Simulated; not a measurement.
# The self-interstitial C_i (6-fold void) in C (Fd-3m) at charge 0

How does the lattice of C (Fd-3m) respond to C_i (6-fold void) at charge 0, and which states lie at the filling edge? The model is a cell of 128 host atoms with 1 C put in.

Main program and level: unnamed code; plane-wave PAW DFT, PBEsol; relaxation and single points of a defect supercell.

### 1. The starting structure

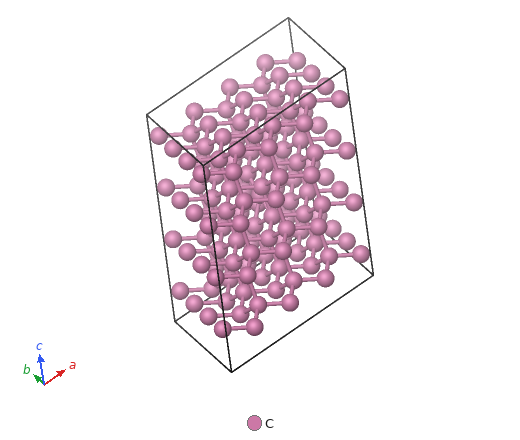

The starting structure, seen slightly off an axis (carbon pink).

The cell holds 129 atoms: 129 C. Its edges and angles: a = 10.052 Å, b = 10.052 Å, c = 10.052 Å, α = 60.0°, β = 60.0°, γ = 60.0°. It derives from C (space group Fd-3m). Nearest the centre at fractional (0.531, 0.156, 0.656): C129 at 0.00 Å, C78 at 1.47 Å, C72 at 1.47 Å, C70 at 1.47 Å, C79 at 1.47 Å, C77 at 1.47 Å, C71 at 1.47 Å, C48 at 2.31 Å.

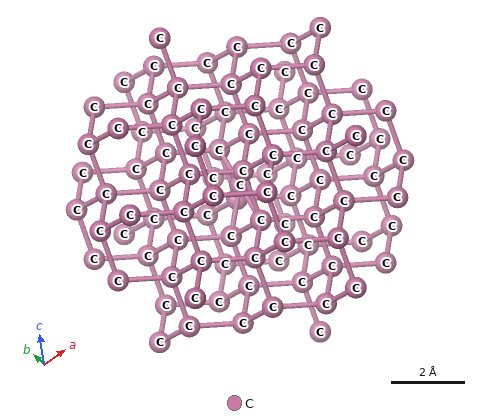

The atoms within 5 Å of the centre.

Known beforehand: the electronic dielectric constant, 5.87, and the static one, 5.87, from a response run on this crystal (DFPT, PBEsol) at that run's own cell.

The cell's shortest repeat is 10.1 Å.

### 2. Geometry, PBEsol

Each atom starts 0.05 Å or so off its site in a random direction: a symmetric start keeps its symmetry, and would miss off-centre moves and Jahn–Teller distortions. Forces are taken at one point at (¼, ¼, ¼).

Input file q0.relax/input.yaml:

```yaml
crystal:
  lattice:
    - [0.0, 1.7769015, 1.7769015]
    - [1.7769015, 0.0, 1.7769015]
    - [1.7769015, 1.7769015, 0.0]
  atoms:
    - { symbol: C, position: [0.0, 0.0, 0.0] }
    - { symbol: C, position: [0.25, 0.25, 0.25] }
  supercell: [4, 4, 4]
  defects:
    - { interstitial: { symbol: C, position: [0.53125, 0.15625, 0.65625] } }
basis:
  ecutwfc: 420
  xc_grid: 2
hamiltonian:
  xc: pbesol
kpoints:
  mp_grid: { grid: [1, 1, 1], shift: [0.25, 0.25, 0.25] }
scf:
  occupations: { method: fixed }
  max_iter: 60
output:
  forces: true
  charged_corrections: { epsilon: 5.87, static_epsilon: 5.87 }
relax:
  f_tol: 0.02
  max_steps: 80
  random_displacement: { amplitude: 0.05, seed: 7006 }
checkpoint:
  write: "../q0.relax.run"
  compress: false
  write_wavefunctions: true
  write_every: 100000
```

Run with:

```sh
dft run input.yaml --threads 8 --pin off --max-ram 22609MiB --backend cpu --events-out ev --progress --plain --runs-dir out
```

Numbers of over 12 decimals in the logs are rounded to 6 here.

Log:

```text
[... repeated set-up lines and file paths are left out, and long positions are rounded to six places ...]
Engine: dft, aarch64-unknown-linux-gnu
Pseudopotentials: kind: paw
Pseudopotential: C, paw, valence charge 4, recommended cutoff 420 eV (normal), C.paw
Functional definition: PBEsol
  exchange = pbesol_x
  correlation = pbesol_c
Crystal: 129 atoms, lattice volume = 718.125 Å³
Basis set: ecut = 420 eV, 14163 PW (Γ), exchange–correlation on 144×144×144 points (8 copies of the dense FFT grid, shifted against one another)
Bands: 387, of which v1, the nominal top of the filled ones, is band 258 counted from 1 (257 counted from 0)
Symmetry: 1 space group operations
k-points: 1
Non-local potential: C, projectors of the file, l = 0: 2, l = 1: 2, l = 2: 1
PAW form: soft (Blöchl's): semilocal exchange-correlation on the pseudo side does not see the compensation charge
PAW frozen core: C, regenerated for the run's functional, and the local potential with it (the file was generated under x = pbe(κ = 0.804, μ = 0.219515), c = pbe(β = 0.066725))
PAW one-centre angular grid: C, 110 points (default); XC on 64 Gauss nodes
Initial density: superposition of atomic densities (neutral atoms: chi_scale 0, normalization atom), corrected by the library's trained network
Initial wavefunctions: pseudopotential atomic-orbital guess
Functional: x = pbesol(κ = 0.804, μ = 0.123457), c = pbesol(β = 0.046)
SCF iter   1: F=—  HF=-31789.920154 eV  |F-HF|=—  |Δ(HF+E_count)|=         —  Δρ=1.90e-2  dr2=4.50e0  ethr=1.77e-3  ⟨swp⟩=5.0  Hψ=1309  notcnv=0  defer=127
preconditioner: auto → Resta (q_TF=auto, 2.582 Å⁻¹)  ε∞=4.4  [insulator: Δε(μ)=0.919 eV  Ē_g=17.075 eV  n_scr=180 (ndim 8)  ℏωp=31.5 eV  f_vac=0.000  ε∞_Penn≈4.4]
SCF iter   2: F=—  HF=-31788.957688 eV  |F-HF|=—  |Δ(HF+E_count)|=   9.62e-1  Δρ=6.48e-3  dr2=2.40e-1  ethr=8.71e-4  ⟨swp⟩=3.0  Hψ=659  notcnv=0  defer=127
SCF iter   3: F=—  HF=-31788.904132 eV  |F-HF|=—  |Δ(HF+E_count)|=   5.36e-2  Δρ=2.73e-3  dr2=3.75e-2  ethr=4.65e-5  ⟨swp⟩=2.0  Hψ=655  notcnv=0  defer=127
SCF iter   4: F=—  HF=-31788.897780 eV  |F-HF|=—  |Δ(HF+E_count)|=   6.35e-3  Δρ=1.10e-3  dr2=1.66e-2  ethr=7.27e-6  ⟨swp⟩=3.0  Hψ=531  notcnv=0  defer=127
SCF iter   5: F=—  HF=-31788.895573 eV  |F-HF|=—  |Δ(HF+E_count)|=   2.21e-3  Δρ=2.16e-4  dr2=2.80e-4  ethr=3.23e-6  ⟨swp⟩=2.0  Hψ=377  notcnv=0  defer=127
SCF iter   6: F=—  HF=-31788.894809 eV  |F-HF|=—  |Δ(HF+E_count)|=   7.64e-4  Δρ=8.94e-5  dr2=4.61e-5  ethr=5.42e-8  ⟨swp⟩=2.0  Hψ=645  notcnv=0  defer=120
SCF iter   7: F=-31788.894817 eV  HF=-31788.894818 eV  |F-HF|=1.20e-6  |Δ(HF+E_count)|=   9.14e-6  Δρ=2.54e-5  dr2=3.98e-6  ethr=1.94e-9  ⟨swp⟩=4.0  Hψ=954  notcnv=0
SCF 1 converged in 7 iterations: F = -31788.894817 eV  dr2 = 3.98e-6
  greatest PAW one-centre occupation: 0.749 electrons in one spin orbital (limit 2), on the C atom at site 128 (counted from 0), in its partial waves of l = 0
relax step   1: F+E_penalty+E_count = -31788.89481703 eV  Δ(F+E_penalty+E_count) = +0.000e0 eV  max|allowed force component| = 5.524e0 eV/Å  Δτ_max = 0.0000 Å  (7 SCF iters, dr2 threshold 1.00e-5 eV, accepted)
[... the SCF cycles and remarks between the steps are left out from here to the last step ...]
relax step   2: F+E_penalty+E_count = -31795.96216487 eV  Δ(F+E_penalty+E_count) = -7.067e0 eV  max|allowed force component| = 3.036e0 eV/Å  Δτ_max = 0.0690 Å  (6 SCF iters, dr2 threshold 1.00e-4 eV, accepted)
relax step   3: F+E_penalty+E_count = -31799.02157631 eV  Δ(F+E_penalty+E_count) = -3.059e0 eV  max|allowed force component| = 5.164e0 eV/Å  Δτ_max = 0.2000 Å  (6 SCF iters, dr2 threshold 1.00e-4 eV, accepted)
relax step   4: F+E_penalty+E_count = -31799.96669880 eV  Δ(F+E_penalty+E_count) = -9.451e-1 eV  max|allowed force component| = 4.338e0 eV/Å  Δτ_max = 0.2000 Å  (7 SCF iters, dr2 threshold 1.00e-4 eV, accepted)
relax step   5: F+E_penalty+E_count = -31802.38558869 eV  Δ(F+E_penalty+E_count) = -2.419e0 eV  max|allowed force component| = 1.382e0 eV/Å  Δτ_max = 0.2000 Å  (6 SCF iters, dr2 threshold 1.00e-4 eV, accepted)
relax step   6: F+E_penalty+E_count = -31802.70271547 eV  Δ(F+E_penalty+E_count) = -3.171e-1 eV  max|allowed force component| = 1.564e0 eV/Å  Δτ_max = 0.1482 Å  (6 SCF iters, dr2 threshold 1.00e-4 eV, accepted)
relax step   7: F+E_penalty+E_count = -31802.74341435 eV  Δ(F+E_penalty+E_count) = -4.070e-2 eV  max|allowed force component| = 2.070e0 eV/Å  Δτ_max = 0.2000 Å  (6 SCF iters, dr2 threshold 1.00e-4 eV, accepted)
relax step   8: F+E_penalty+E_count = -31802.88566101 eV  Δ(F+E_penalty+E_count) = -1.422e-1 eV  max|allowed force component| = 1.502e0 eV/Å  Δτ_max = 0.0666 Å  (5 SCF iters, dr2 threshold 1.00e-4 eV, accepted)
relax step   9: F+E_penalty+E_count = -31803.35158864 eV  Δ(F+E_penalty+E_count) = -4.659e-1 eV  max|allowed force component| = 2.807e0 eV/Å  Δτ_max = 0.2000 Å  (7 SCF iters, dr2 threshold 1.00e-4 eV, accepted)
relax step  10: F+E_penalty+E_count = -31803.28019104 eV  Δ(F+E_penalty+E_count) = +7.140e-2 eV  max|allowed force component| = 4.131e0 eV/Å  Δτ_max = 0.1953 Å  (12 SCF iters, dr2 threshold 1.00e-4 eV, rejected (line search))
relax step  11: F+E_penalty+E_count = -31803.96012998 eV  Δ(F+E_penalty+E_count) = -6.085e-1 eV  max|allowed force component| = 1.762e0 eV/Å  Δτ_max = 0.0976 Å  (8 SCF iters, accepted)
relax step  12: F+E_penalty+E_count = -31804.24134202 eV  Δ(F+E_penalty+E_count) = -2.812e-1 eV  max|allowed force component| = 6.554e-1 eV/Å  Δτ_max = 0.1000 Å  (6 SCF iters, dr2 threshold 1.00e-4 eV, accepted)
relax step  13: F+E_penalty+E_count = -31804.21312701 eV  Δ(F+E_penalty+E_count) = +2.822e-2 eV  max|allowed force component| = 7.089e-1 eV/Å  Δτ_max = 0.0822 Å  (6 SCF iters, dr2 threshold 5.94e-5 eV, rejected (line search))
relax step  14: F+E_penalty+E_count = -31804.27560798 eV  Δ(F+E_penalty+E_count) = -3.427e-2 eV  max|allowed force component| = 2.533e-1 eV/Å  Δτ_max = 0.0399 Å  (8 SCF iters, accepted)
relax step  15: F+E_penalty+E_count = -31804.24664320 eV  Δ(F+E_penalty+E_count) = +2.896e-2 eV  max|allowed force component| = 6.907e-1 eV/Å  Δτ_max = 0.0494 Å  (6 SCF iters, dr2 threshold 8.88e-6 eV, rejected (line search))
relax step  16: F+E_penalty+E_count = -31804.28184275 eV  Δ(F+E_penalty+E_count) = -6.235e-3 eV  max|allowed force component| = 8.350e-2 eV/Å  Δτ_max = 0.0241 Å  (7 SCF iters, accepted)
relax step  17: F+E_penalty+E_count = -31804.28228663 eV  Δ(F+E_penalty+E_count) = -4.439e-4 eV  max|allowed force component| = 3.828e-2 eV/Å  Δτ_max = 0.0027 Å  (5 SCF iters, dr2 threshold 7.57e-7 eV, accepted)
relax step  18: F+E_penalty+E_count = -31804.28244147 eV  Δ(F+E_penalty+E_count) = -1.548e-4 eV  max|allowed force component| = 3.561e-2 eV/Å  Δτ_max = 0.0011 Å  (5 SCF iters, accepted)
relax step  19: F+E_penalty+E_count = -31804.28250163 eV  Δ(F+E_penalty+E_count) = -6.016e-5 eV  max|allowed force component| = 2.397e-2 eV/Å  Δτ_max = 0.0013 Å  (6 SCF iters, accepted)
SCF iter   1: F=—  HF=-31804.283339 eV  |F-HF|=—  |Δ(HF+E_count)|=         —  Δρ=1.13e-4  dr2=6.24e-5  ethr=9.42e-8  ⟨swp⟩=5.0  Hψ=729  notcnv=0  defer=121
SCF iter   2: F=—  HF=-31804.282538 eV  |F-HF|=—  |Δ(HF+E_count)|=   8.02e-4  Δρ=4.99e-5  dr2=1.03e-5  ethr=1.21e-8  ⟨swp⟩=2.0  Hψ=436  notcnv=0  defer=121
SCF iter   3: F=—  HF=-31804.282534 eV  |F-HF|=—  |Δ(HF+E_count)|=   3.44e-6  Δρ=1.32e-5  dr2=1.28e-6  ethr=1.99e-9  ⟨swp⟩=3.0  Hψ=523  notcnv=0  defer=121
SCF iter   4: F=—  HF=-31804.282534 eV  |F-HF|=—  |Δ(HF+E_count)|=   1.10e-8  Δρ=1.21e-5  dr2=1.23e-6  ethr=2.49e-10  ⟨swp⟩=3.0  Hψ=523  notcnv=0  defer=121
SCF iter   5: F=—  HF=-31804.282534 eV  |F-HF|=—  |Δ(HF+E_count)|=   9.89e-8  Δρ=4.85e-6  dr2=1.87e-7  ethr=2.39e-10  ⟨swp⟩=2.0  Hψ=279  notcnv=0  defer=121
SCF iter   6: F=-31804.282534 eV  HF=-31804.282534 eV  |F-HF|=8.50e-9  |Δ(HF+E_count)|=   1.67e-8  Δρ=1.18e-6  dr2=1.12e-8  ethr=1.94e-11  ⟨swp⟩=4.0  Hψ=906  notcnv=0
SCF 20 converged in 6 iterations: F = -31804.282534 eV  dr2 = 1.12e-8
relax step  20: F+E_penalty+E_count = -31804.28253397 eV  Δ(F+E_penalty+E_count) = -3.234e-5 eV  max|allowed force component| = 9.485e-3 eV/Å  Δτ_max = 0.0016 Å  (6 SCF iters, accepted)
NSCF: frozen V_eff on 1 k-points
the band table was solved once a step of the walk had ended and its energy, with any forces and stress, was formed, with the checks that follow a solve (1774 applications of the Hamiltonian). They found nothing against the state; [...]
SCF converged after 6 iterations
Free energy (F): -31804.282534 eV
Harris-Foulkes:  -31804.282534 eV  (|F-HF|=8.50e-9)
Internal energy: -31804.282534 eV  (E = F + TS)
E sigma→0 (E₀):  -31804.282534 eV
Fermi energy:    15.132987 eV
--- Per-component energies (eV) ---
  E_band       = 2337.095708
  E_kinetic    = 11979.453874
  E_local      = -7853.245447  (includes V_loc(G=0)·N_el)
  E_nonlocal   = 3461.370045
  E_hartree    = 1717.703137
  E_xc         = -6261.187847
  E_vxc        = -7797.639586  (∫ρ·V_xc dr)
  E_paw        = -12308.716202  (= ΣΔE_a)
  E_vpaw       = -888.250578  (= ΣTr[D̂ρ^β])
  E_aug_tail   = 0.001130  (compensation charges beyond the density's cutoff)
  E_ewald      = -22542.383188
  E_core_change = 2.721965  (= ΣΔE_core)
  E_smearing   = -0.000000  (= −TS)
  E_closure    = 0.000000  (closes the sum)
  Σ components = -31804.282534   (vs F -31804.282534, Δ=0.00e0)
--- Forces (eV/Å), atoms counted from 1 ---
  atom   1  C     -0.00048524    -0.00007941     0.00016575
  atom   2  C      0.00017846    -0.00059428    -0.00027832
  [... 67 atoms left out ...]
  atom  70  C     -0.00042341    -0.00050567     0.00049274
  atom  71  C      0.00067637    -0.00101929     0.00083645
  atom  72  C      0.00064110    -0.00391410    -0.00048932
  [... 4 atoms left out ...]
  atom  77  C     -0.00020019     0.00026543     0.00005632
  atom  78  C     -0.00180670    -0.00264090    -0.00495432
  atom  79  C     -0.00504585    -0.00697655     0.00627512
  [... 22 atoms left out ...]
  atom 102  C     -0.00102726     0.00010719     0.00032480
  atom 103  C     -0.00015730    -0.00046691     0.00056169
  [... 5 atoms left out ...]
  atom 109  C     -0.00014955    -0.00039002     0.00001390
  [... 19 atoms left out ...]
  atom 129  C      0.00948452     0.00612084    -0.00430008
  max |Σ_I F_I| component: 1.07e-4 eV/Å
--- Band table (eV) ---
  k-point 0: bands = ["-8.0679", "-7.2120", "-6.7004", "-6.6212", [... 379 left out ...] "24.4962", "24.5441", "24.5527", "24.5692"]
--- Relaxed structure (20 steps of the walk, 17 accepted, 0 SCFs on fresh bases) ---
  F+E_penalty+E_count = -31804.28253397 eV   max|allowed force component| = 9.485e-3 eV/Å
  atoms:
    - { symbol: C, position: [-0.000417, -0.000313, -0.001192] }
    - { symbol: C, position: [0.062933, 0.061354, 0.061580] }
    [... 67 atoms left out ...]
    - { symbol: C, position: [0.565455, 0.056829, 0.558123] }
    - { symbol: C, position: [0.502119, -0.013511, 0.746607] }
    - { symbol: C, position: [0.570081, 0.039635, 0.803746] }
    [... 4 atoms left out ...]
    - { symbol: C, position: [0.505668, 0.245743, 0.492731] }
    - { symbol: C, position: [0.586153, 0.303495, 0.540761] }
    - { symbol: C, position: [0.455366, 0.293966, 0.794322] }
    [... 22 atoms left out ...]
    - { symbol: C, position: [0.819191, 0.057581, 0.557316] }
    - { symbol: C, position: [0.755308, -0.008352, 0.746230] }
    [... 5 atoms left out ...]
    - { symbol: C, position: [0.764310, 0.245953, 0.486999] }
    [... 19 atoms left out ...]
    - { symbol: C, position: [0.545307, 0.203893, 0.704520] }
```

Elapsed: 2.6 min, on 8 threads of Arm Neoverse V2, shared host; peak memory 1.9 GiB.

Relaxation path:

```csv
step,energy less that of the first step (eV),largest force component (eV/Å)
1,0.0000,5.5239
2,-7.0673,3.0359
3,-10.1268,5.1638
4,-11.0719,4.3380
5,-13.4908,1.3824
6,-13.8079,1.5641
7,-13.8486,2.0703
8,-13.9908,1.5021
9,-14.4568,2.8069
10,-14.3854,4.1308
11,-15.0653,1.7617
12,-15.3465,0.6554
13,-15.3183,0.7089
14,-15.3808,0.2533
15,-15.3518,0.6907
16,-15.3870,0.0835
17,-15.3875,0.0383
18,-15.3876,0.0356
19,-15.3877,0.0240
20,-15.3877,0.0095
```

Relaxation steps 10, 13, 15 were tried and not accepted.

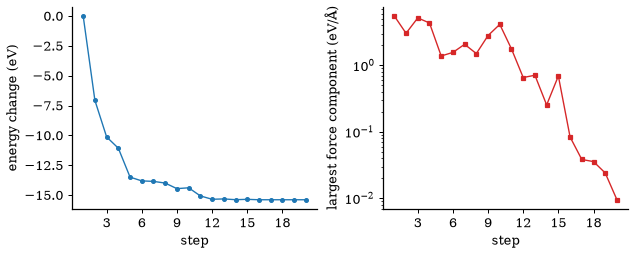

Energy and largest force along the relaxation.

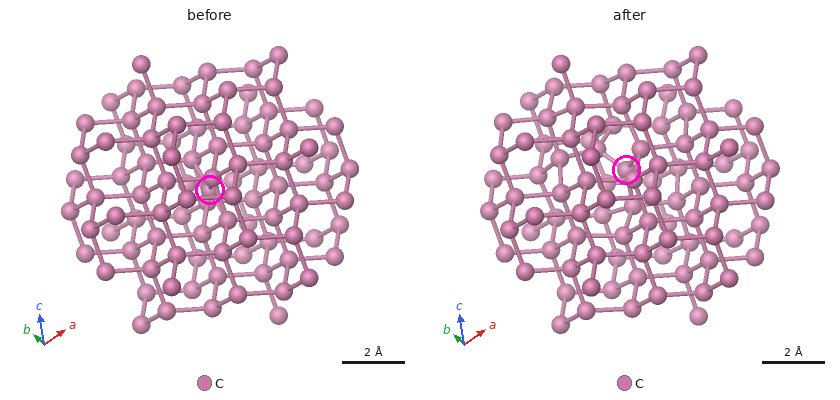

Before and after: the atoms that start within 5 Å of the centre. C129, which moves most, is ringed if it is among them.

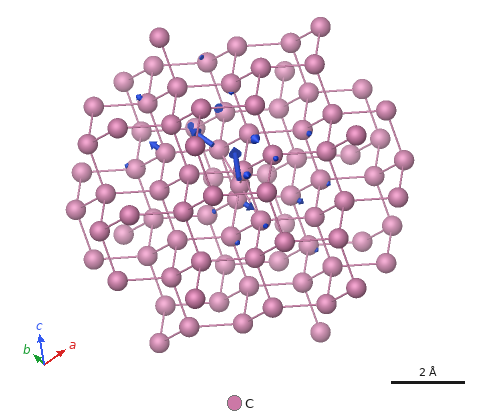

Displacements in the relaxation from the typed sites near the centre, exaggerated, the mean shift taken out; the longest in the cell stands for 0.92 Å.

The atoms that moved most (Å, from the sites as typed, ahead of the random displacement, the mean shift of all atoms taken out):

```csv
atom,dx,dy,dz,length
C129,0.683,0.440,0.438,0.923
C79,0.629,-0.005,-0.005,0.629
C72,-0.223,-0.011,-0.109,0.249
C78,-0.217,0.011,0.104,0.241
C48,0.203,0.003,-0.108,0.230
C80,0.197,-0.018,0.107,0.225
C71,-0.119,-0.012,-0.081,0.144
C109,-0.120,0.007,0.073,0.140
```

The largest force component ends at 0.0095 eV/Å, within the tolerance of 0.02 eV/Å. The energy fell by 15.39 eV, counted from the randomly displaced start.

Neighbours of C129 at the end:

```csv
atom,distance (Å)
C79,1.278
C78,1.403
C72,1.405
C77,2.157
C103,2.161
C80,2.186
C48,2.188
C71,2.232
C109,2.236
```

Among the bonds that opened: C79–C72 1.54 to 2.19 Å; C79–C78 1.54 to 2.18 Å.

(Part 1 of 2 ends here.)

[Logs are printed without paths, hosts, clocks, repeated set-up lines and the standing remarks that a program may print on its own settings, such as how far it seeks lower states.]

[Hosts, paths, dates, database ids (printed as entryN), source tags and the programs' standing remarks are cut or masked in the printed files.]

[A defect's name tells the site on which it was built; relaxed atoms can leave that site.]

[For some hosts the program warned that the k-mesh of the response run may be too coarse for force constants and the static dielectric constant; such warnings are not shown here.]
